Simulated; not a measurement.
# Fitting and testing ρ(T) of CaSi2 (R-3m)

Aim: condense the phonon-limited resistivity of CaSi2 (R-3m) into a transport Debye temperature and an amplitude, and test the fit on a temperature held back.

The resistivities were computed with an electronic-structure code (DFT PBEsol, scalar-relativistic, plane waves, PAW; PAW set soft_1) from the linearised Boltzmann equation with harmonic phonons, on q 3×3×3, k 9×9×9, scattering 12×12×12; the fit below is done by hand on them.

**1. The data**

It takes space group R-3m (No. 166, trigonal). Conventional cell: a = 3.812 Å, b = 3.812 Å, c = 15.645 Å, α = 90.00°, β = 90.00°, γ = 120.00°. Around Ca on site a lie 8 Si at 3.06 to 3.09 Å. Around Si on site c lie 3 Si at 2.40 Å and 4 Ca at 3.06 to 3.09 Å.

This is the relaxed cell of the run, from steps not shown here.

The mean resistivity of the three axes from 50 to 800 K, with one row held back; the colder rows stay outside the fit and test it at the end:

```tsv
T (K)	ρ (μΩ cm)
50	0.7738
77	3.136
100	6.113
150	13.87
200	21.89
300	36.80
400	?
600	74.04
800	95.88
```

The resistivity is not converged: the component that moves most changes by 11 % between the two finest meshes at 300 K.

**2. Model and fit**

Bloch and Grüneisen's form is ρ(T) = A (T/Θ)⁵ J₅(Θ/T), with J₅(z) the integral of x⁵/((eˣ − 1)(1 − e⁻ˣ)) from 0 to z. It goes as T⁵ far below Θ and as A T/(4Θ) far above. For a trial Θ the best A is the geometric mean of ρ/[(T/Θ)⁵ J₅] over the rows, and the scatter of that ratio measures the fit:

```tsv
Θ (K)	A (μΩ cm)	scatter (%)
226	82.40	38.4
302	128.9	19.9
340	158.3	10.4
378	192.6	3.6
416	232.6	10.5
472	303.6	24.3
568	465.7	47.1
```

The scatter is least at Θ = 378 K, with A = 192.6 μΩ cm (3.6 % r.m.s.).

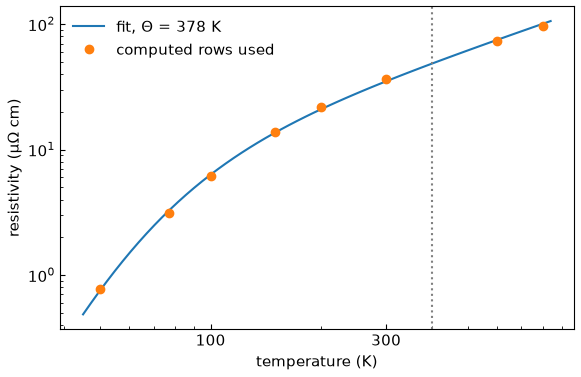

The fit through the rows used; the dotted line marks the temperature held back.

**3. Prediction and check**

At T = 400 K, Θ/T = 0.945, J₅ = 0.1898 and (T/Θ)⁵ = 1.327, so the fit gives 48.51 μΩ cm. The computed value is 50.15 μΩ cm: the fit is off by -3.27 %. Outside its range, at 20 K, it gives 0.00994 against 0.0117 μΩ cm computed, 0.85 times that; at that temperature the run's own test moves by 45 % between meshes in the component that moves most. Among the rows used, the largest miss is +5.0 %, at 800 K.

**4. Reading Θ and A**

Θ = 378 K is 1.26 times ħω_log/k_B (301 K) and 0.62 of the highest phonon frequency (611 K). The high-temperature slope of the fit, A/(4Θ), is 0.127 μΩ cm/K. The same slope from the run's transport coupling and plasma energy, 2π k_B λ_tr/(ħ ε₀ ω_p²) with λ_tr = 0.215, 0.215, 0.240 (xx, yy, zz) and ħω_p = 2.21, 2.21, 2.96 (xx, yy, zz) eV, is 0.155 μΩ cm/K in the mean of the axes, +21.9 % from it. For comparison, the computed rows rise by 0.109 μΩ cm/K between the two hottest.

**5. What came out**

| Quantity | Value |
| --- | --- |
| Θ | 378 K |
| A | 192.6 μΩ cm |
| scatter of the fit | 3.6 % |
| held-back row at 400 K, fit against computed | 48.51 against 50.15 μΩ cm |

In words: Two numbers, Θ = 378 K and A = 193 μΩ cm, hold the computed ρ(T) from 50 to 800 K within 3.58 % r.m.s. and predict the held-back row within 3.27 %. The misses are not random: the largest is +5.0 %, at 800 K. By the run's own test the resistivity at 300 K moves by 11 % between its two finest scattering meshes, in the component that moves most. The mean hides an anisotropy: at 300 K the components are 41.8, 41.8, 26.8 (xx, yy, zz) μΩ cm. The relaxed volume lies -2.6 % from the database entry, whose temperature is not recorded here; volume shifts the phonons and ρ. The fit describes the calculation: impurities, thermal expansion, changes of phase and anharmonicity are in neither.

Run time: 11 min on 4 threads of Intel Xeon Platinum 8488C (Sapphire Rapids), shared host (DFPT phonons and electron-phonon coupling, PBEsol, CaSi2, 3 atoms, k-mesh 9×9×9, cutoff 420 eV, q-mesh 3×3×3, dense mesh 12×12×12).

[Logs are printed without paths, hosts, clocks, repeated set-up lines and the standing remarks that a program may print on its own settings, such as how far it seeks lower states.]

[Hosts, paths, dates, database ids (printed as entryN), source tags and the programs' standing remarks are cut or masked in the printed files.]
